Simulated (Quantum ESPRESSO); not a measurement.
## TePb (Fm-3m): phonons by level of theory

Wanted: the same phonon run on TePb (Fm-3m) at several levels.

Program: Quantum ESPRESSO 7.5. Level of theory: DFT LDA, scalar-relativistic, plane waves, PseudoDojo norm-conserving pseudopotentials. Results are calculated unless marked as measured.

**Measured values to reproduce.**

For PbTe, rocksalt (melt-grown single-crystal fragment, about 42 um across, 125 K), “Correlated local dipoles in PbTe” (2017, arxiv:1709.02863) gives, by single-crystal x-ray diffraction: lattice constant a (cubic lattice constant a at 125 K) 6.4397 ± 0.0001 Å.

For PbTe, rock salt (bulk crystal, 300 K), “Lattice Properties of PbX (X = S, Se, Te): Experimental Studies and ab initio Calculations Including Spin-Orbit Effects” (2008, arxiv:0808.3152) quotes earlier work: infrared mode (TO at Gamma) 32 cm⁻¹ [soft, strongly temperature-dependent mode (18 cm-1 at 5 K); room-temperature value not …].

### Step 1. Set-up

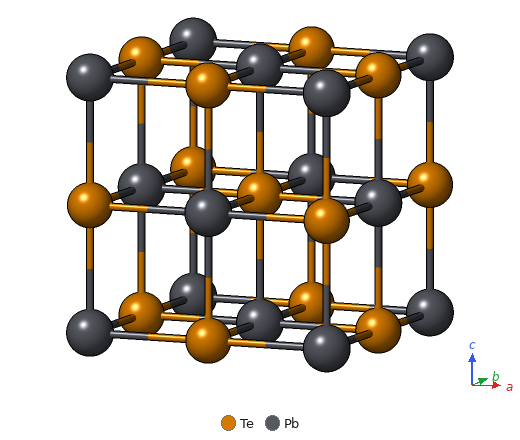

Start, viewed slightly off an axis; tellurium orange, lead dark grey. This picture shows the conventional cell, with its axes. Some periodic images of atoms are drawn too.

### Step 2. A first look

A cheap run with smearing and empty bands tells whether the crystal has a gap, which decides between fixed occupations and smearing later on.

Input file probe.in:

```
&CONTROL
  calculation = 'scf'
  prefix      = 'x'
  outdir      = './tmp'
  pseudo_dir  = './pseudo'
  tprnfor     = .true.
  tstress     = .true.
  verbosity   = 'high'
/
&SYSTEM
  ibrav       = 2
  celldm(1)   = 12.21141022
  nat         = 2
  ntyp        = 2
  ecutwfc     = 82.0
  occupations = 'smearing'
  smearing    = 'gaussian'
  degauss     = 0.01
/
&ELECTRONS
  conv_thr         = 1.0d-07
  mixing_beta      = 0.7
  electron_maxstep = 100
/
ATOMIC_SPECIES
 Te    127.6000  Te.upf
 Pb    207.2000  Pb.upf
ATOMIC_POSITIONS crystal
 Te     0.500000000   0.500000000   0.500000000
 Pb     0.000000000   0.000000000   0.000000000
K_POINTS automatic
 6 6 6 0 0 0
```

Launch:

```sh
$ OMP_NUM_THREADS=1 mpirun -n 4 pw.x -nk 4 -in probe.in > probe.out
```

The program printed:

```text
[banners, grids, parts of the stress and lines that vanish by symmetry left out]
Program PWSCF v.7.5
     bravais-lattice index     =            2
     lattice parameter (alat)  =      12.2114  a.u.
[...]
kinetic-energy cutoff     =      82.0000  Ry
     charge density cutoff     =     328.0000  Ry
     scf convergence threshold =      1.0E-07
[...]
Exchange-correlation= SLA  PW   NOGX NOGC
                           (   1   4   0   0   0   0   0)
[...]
48 Sym. Ops., with inversion, found
[...]
(     0          1          0      )
                  (     0          0          1      )
[...]
(  0.0000000  1.0000000  0.0000000 )
                  (  0.0000000  0.0000000  1.0000000 )
[...]
(     1          0         -1      )
                  (     0          0         -1      )
[...]
(  0.0000000 -1.0000000  0.0000000 )
[...]
(     0          1         -1      )
                  (     0          1          0      )
[...]
( -1.0000000  0.0000000  0.0000000 )
                  (  0.0000000  1.0000000  0.0000000 )
[...]
number of k points=    16  Gaussian smearing, width (Ry)=  0.0100
[...]
End of self-consistent calculation
[...]
the Fermi energy is     9.0024 ev
!    total energy              =    -349.83945410 Ry
[...]
convergence has been achieved in   6 iterations
[...]
atom    1 type  1   force =     0.00000000    0.00000000    0.00000000
     atom    2 type  2   force =     0.00000000    0.00000000    0.00000000
[...]
Total force =     0.000000     Total SCF correction =     0.000000
[...]
total   stress  (Ry/bohr**3)                   (kbar)     P=      -17.08
[...]
XML data file, charge density, pseudopotentials, collected wavefunctions

   JOB DONE.
```

Run time: 7 s. Hardware: 4 MPI ranks of Arm Neoverse V1, shared host; 26 s of CPU time.

This step gave:

| Item | Value |
| --- | --- |
| volume per atom | 33.73 Å³ |
| pressure | -1.708 GPa |
| gap on the k-mesh | 0.6554 eV |

A gap of 0.66 eV opens on this mesh, so the crystal is taken as an insulator; the start stands at -1.7 GPa.

### Step 3. Relaxation

The relaxation runs at a cutoff a fifth above that of the response, since stress converges more slowly with the basis than frequencies do. Forces and stress are brought to rest with tight thresholds.

Input file relax.in:

```
&CONTROL
  calculation   = 'vc-relax'
  prefix        = 'x'
  outdir        = './tmp'
  pseudo_dir    = './pseudo'
  tprnfor       = .true.
  tstress       = .true.
  forc_conv_thr = 2.0d-05
  etot_conv_thr = 1.0d-07
  nstep         = 40
/
&SYSTEM
  ibrav       = 2
  celldm(1)   = 12.21141022
  nat         = 2
  ntyp        = 2
  ecutwfc     = 98
  occupations = 'fixed'
  nbnd        = 17
/
&ELECTRONS
  conv_thr         = 1.0d-11
  mixing_beta      = 0.7
  electron_maxstep = 100
/
&IONS
/
&CELL
  press_conv_thr = 0.2
/
ATOMIC_SPECIES
 Te    127.6000  Te.upf
 Pb    207.2000  Pb.upf
ATOMIC_POSITIONS crystal
 Te     0.500000000   0.500000000   0.500000000
 Pb     0.000000000   0.000000000   0.000000000
K_POINTS automatic
 8 8 8 0 0 0
```

Launch:

```sh
$ OMP_NUM_THREADS=1 mpirun -n 4 pw.x -nk 4 -in relax.in > relax.out
```

The program printed:

```text
[banners, grids, parts of the stress and lines that vanish by symmetry left out]
[banner, memory and clock lines left out]
Program PWSCF v.7.5

[...]
kinetic-energy cutoff     =      98.0000  Ry
     charge density cutoff     =     392.0000  Ry
     scf convergence threshold =      1.0E-11
[...]
energy convergence thresh.=      1.0E-07
     force convergence thresh. =      2.0E-05
     press convergence thresh. =      2.0E-01
     Exchange-correlation= SLA  PW   NOGX NOGC
                           (   1   4   0   0   0   0   0)
[...]
48 Sym. Ops., with inversion, found
[...]
number of k points=    29
[...]
End of self-consistent calculation
[...]
highest occupied, lowest unoccupied level (ev):     8.6749    9.3304
!    total energy              =    -349.83943464 Ry
[...]
convergence has been achieved in  12 iterations
[...]
atom    1 type  1   force =    -0.00000000   -0.00000000   -0.00000000
     atom    2 type  2   force =     0.00000000    0.00000000    0.00000000
     Total force =     0.000000     Total SCF correction =     0.000000
[...]
total   stress  (Ry/bohr**3)                   (kbar)     P=      -17.10
[...]
number of bfgs steps    =   0
[...]
CELL_PARAMETERS (alat= 12.21141022)
[...]
ATOMIC_POSITIONS (crystal)
Te               0.5000000000        0.5000000000        0.5000000000
Pb              -0.0000000000        0.0000000000       -0.0000000000
[...]
New effective cutoffs (rho, wfc):  394.11   98.56
[...]
End of self-consistent calculation
[...]
highest occupied, lowest unoccupied level (ev):     8.8195    9.4576
!    total energy              =    -349.83984621 Ry
[...]
convergence has been achieved in   8 iterations
[...]
atom    1 type  1   force =    -0.00000000   -0.00000000    0.00000000
     atom    2 type  2   force =    -0.00000000   -0.00000000    0.00000000
     Total force =     0.000000     Total SCF correction =     0.000000
[...]
total   stress  (Ry/bohr**3)                   (kbar)     P=      -13.46
[...]
number of bfgs steps    =   1
[...]
CELL_PARAMETERS (alat= 12.21141022)
[...]
ATOMIC_POSITIONS (crystal)
Te               0.5000000000        0.5000000000        0.5000000000
Pb              -0.0000000000        0.0000000000       -0.0000000000
[...]
New effective cutoffs (rho, wfc):  397.58   99.43
[...]
End of self-consistent calculation
[...]
highest occupied, lowest unoccupied level (ev):     9.0402    9.6510
!    total energy              =    -349.84027086 Ry
[...]
convergence has been achieved in  10 iterations
[...]
atom    1 type  1   force =    -0.00000000    0.00000000    0.00000000
     atom    2 type  2   force =     0.00000000   -0.00000000   -0.00000000
     Total force =     0.000000     Total SCF correction =     0.000000
[...]
total   stress  (Ry/bohr**3)                   (kbar)     P=       -7.67
[...]
number of bfgs steps    =   2
[...]
CELL_PARAMETERS (alat= 12.21141022)
[...]
ATOMIC_POSITIONS (crystal)
[...]
New effective cutoffs (rho, wfc):  402.16  100.57
[...]
End of self-consistent calculation
[...]
highest occupied, lowest unoccupied level (ev):     9.3337    9.9073
!    total energy              =    -349.84046051 Ry
[...]
convergence has been achieved in  10 iterations
[...]
atom    1 type  1   force =    -0.00000000   -0.00000000   -0.00000000
     atom    2 type  2   force =     0.00000000    0.00000000    0.00000000
     Total force =     0.000000     Total SCF correction =     0.000000
[...]
total   stress  (Ry/bohr**3)                   (kbar)     P=        0.44
[...]
number of bfgs steps    =   3
[...]
CELL_PARAMETERS (alat= 12.21141022)
[...]
ATOMIC_POSITIONS (crystal)
[...]
New effective cutoffs (rho, wfc):  401.91  100.51
[...]
End of self-consistent calculation
[...]
highest occupied, lowest unoccupied level (ev):     9.3179    9.8935
!    total energy              =    -349.84046109 Ry
[...]
convergence has been achieved in   8 iterations
[...]
atom    1 type  1   force =     0.00000000    0.00000000    0.00000000
     atom    2 type  2   force =    -0.00000000   -0.00000000   -0.00000000
     Total force =     0.000000     Total SCF correction =     0.000000
[...]
total   stress  (Ry/bohr**3)                   (kbar)     P=       -0.01
[...]
number of bfgs steps    =   4
[...]
small trust_radius: resetting bfgs history
[...]
CELL_PARAMETERS (alat= 12.21141022)
[...]
ATOMIC_POSITIONS (crystal)
[...]
New effective cutoffs (rho, wfc):  401.91  100.51
[...]
End of self-consistent calculation
[...]
highest occupied, lowest unoccupied level (ev):     9.3180    9.8936
!    total energy              =    -349.84046109 Ry
[...]
convergence has been achieved in   3 iterations
[...]
atom    1 type  1   force =    -0.00000000   -0.00000000    0.00000000
     atom    2 type  2   force =     0.00000000    0.00000000    0.00000000
     Total force =     0.000000     Total SCF correction =     0.000000
[...]
total   stress  (Ry/bohr**3)                   (kbar)     P=       -0.01
[...]
bfgs converged in   6 scf cycles and   5 bfgs steps
[...]
End of BFGS Geometry Optimization
     Final enthalpy           =    -349.8404610880 Ry
     File ./tmp/x.bfgs deleted, as requested
[...]
CELL_PARAMETERS (alat= 12.21141022)
[...]
ATOMIC_POSITIONS (crystal)
Te               0.5000000000        0.5000000000        0.5000000000
Pb               0.0000000000       -0.0000000000       -0.0000000000
[...]
Final scf calculation at the relaxed structure.
[...]
kinetic-energy cutoff     =      98.0000  Ry
     charge density cutoff     =     392.0000  Ry
     scf convergence threshold =      1.0E-13
[...]
press convergence thresh. =      2.0E-01
     Exchange-correlation= SLA  PW   NOGX NOGC
                           (   1   4   0   0   0   0   0)
[...]
48 Sym. Ops., with inversion, found
[...]
number of k points=    29
[...]
c_bands:  1 eigenvalues not converged
[...]
End of self-consistent calculation
[...]
highest occupied, lowest unoccupied level (ev):     9.3180    9.8936
!    total energy              =    -349.84044839 Ry
[...]
convergence has been achieved in  12 iterations
[...]
atom    1 type  1   force =     0.00000000    0.00000000    0.00000000
     atom    2 type  2   force =     0.00000000    0.00000000    0.00000000
     Total force =     0.000000     Total SCF correction =     0.000000
[...]
total   stress  (Ry/bohr**3)                   (kbar)     P=        0.02
[...]
XML data file, charge density, pseudopotentials, collected wavefunctions
```

Run time: 2.3 min. Hardware: 4 MPI ranks; 9.3 min of CPU time.

Relaxation path:

| step | energy less that of the first step (eV) | largest force (eV/Å) | pressure (GPa) | volume (Å³) |
| --- | --- | --- | --- | --- |
| 1 | 0.0000 | 0.0000 | -1.71 | 67.46 |
| 2 | -0.0056 | 0.0000 | -1.35 | 66.87 |
| 3 | -0.0114 | 0.0000 | -0.77 | 66.00 |
| 4 | -0.0140 | 0.0000 | 0.04 | 64.88 |
| 5 | -0.0140 | 0.0000 | 0.00 | 64.94 |
| 6 | -0.0140 | 0.0000 | 0.00 | 64.94 |
| 7 | -0.0138 | 0.0000 | 0.00 | 64.94 |

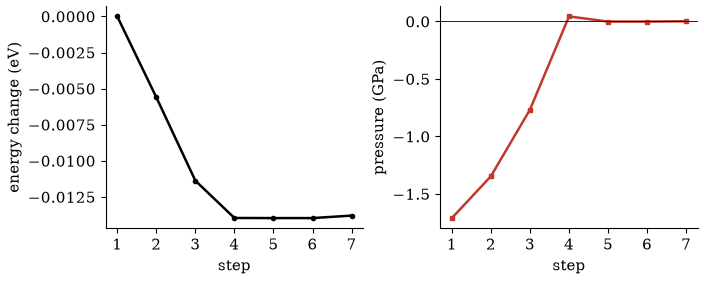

Energy and pressure along the relaxation.

| conventional cell, symmetrised | before | after | change |
| --- | --- | --- | --- |
| a (Å) | 6.462 | 6.380 | -1.3 % |
| b (Å) | 6.462 | 6.380 | -1.3 % |
| c (Å) | 6.462 | 6.380 | -1.3 % |
| volume (Å³/atom) | 33.73 | 32.47 | -3.7 % |

Final coordinates:

```
Te Pb
1.0
    -3.19019    0.00000    3.19019
     0.00000    3.19019    3.19019
    -3.19019    3.19019    0.00000
Te Pb
1 1
Direct
  0.50000 0.50000 0.50000
  0.00000 0.00000 0.00000
```

The last row of the table of steps is pw.x's closing run on a basis chosen anew for the final cell, so its energy can jump.

This step gave:

| Quantity | Value |
| --- | --- |
| volume per atom | 32.47 Å³ |
| pressure | 0.002 GPa |
| gap on the k-mesh | 0.5756 eV |

The volume changes by -3.7 % from the cell with which this run began.

### Step 4. Self-consistent run for the response

Perturbation theory inherits every error of the wavefunctions, so the threshold is set near the limit of the arithmetic. With a gap, occupations are fixed, which also allows the response to an electric field.

Input file scf.in:

```
&CONTROL
  calculation = 'scf'
  prefix      = 'x'
  outdir      = './tmp'
  pseudo_dir  = './pseudo'
  tprnfor     = .true.
  tstress     = .true.
/
&SYSTEM
  ibrav       = 2
  celldm(1)   = 12.05717781
  nat         = 2
  ntyp        = 2
  ecutwfc     = 82.0
  occupations = 'fixed'
  nbnd        = 17
/
&ELECTRONS
  conv_thr         = 1.0d-12
  mixing_beta      = 0.7
  electron_maxstep = 100
/
ATOMIC_SPECIES
 Te    127.6000  Te.upf
 Pb    207.2000  Pb.upf
ATOMIC_POSITIONS crystal
 Te     0.500000000   0.500000000   0.500000000
 Pb     0.000000000   0.000000000   0.000000000
K_POINTS automatic
 8 8 8 0 0 0
```

Launch:

```sh
$ OMP_NUM_THREADS=1 mpirun -n 4 pw.x -nk 4 -in scf.in > scf.out
```

The program printed:

```text
[banners, grids, parts of the stress and lines that vanish by symmetry left out]
[banner, memory and clock lines left out]
Program PWSCF v.7.5

[...]
kinetic-energy cutoff     =      82.0000  Ry
     charge density cutoff     =     328.0000  Ry
     scf convergence threshold =      1.0E-12
[...]
Exchange-correlation= SLA  PW   NOGX NOGC
                           (   1   4   0   0   0   0   0)
[...]
48 Sym. Ops., with inversion, found
[...]
number of k points=    29
[...]
End of self-consistent calculation
[...]
highest occupied, lowest unoccupied level (ev):     9.3181    9.8936
!    total energy              =    -349.84038354 Ry
[...]
convergence has been achieved in  12 iterations
[...]
atom    1 type  1   force =     0.00000000    0.00000000    0.00000000
     atom    2 type  2   force =     0.00000000    0.00000000    0.00000000
     Total force =     0.000000     Total SCF correction =     0.000000
[...]
total   stress  (Ry/bohr**3)                   (kbar)     P=       -0.03
[...]
XML data file, charge density, pseudopotentials, collected wavefunctions
```

It took 19 s on 4 MPI ranks; 75 s of CPU time.

Read from the output:

```yaml
pressure: -0.003000 GPa
gap_on_the_k_mesh: 0.5755 eV
```

The cell stands at -0.0030 GPa, close enough for phonons.

(Continued in part 2 of 6.)

[Host names and launcher messages were left out of these logs when they were recorded.]

[Logs are printed without paths, hosts, clocks, repeated set-up lines and the standing remarks that a program may print on its own settings, such as how far it seeks lower states.]

[Hosts, paths, dates, database ids (printed as entryN), source tags and the programs' standing remarks are cut or masked in the printed files.]
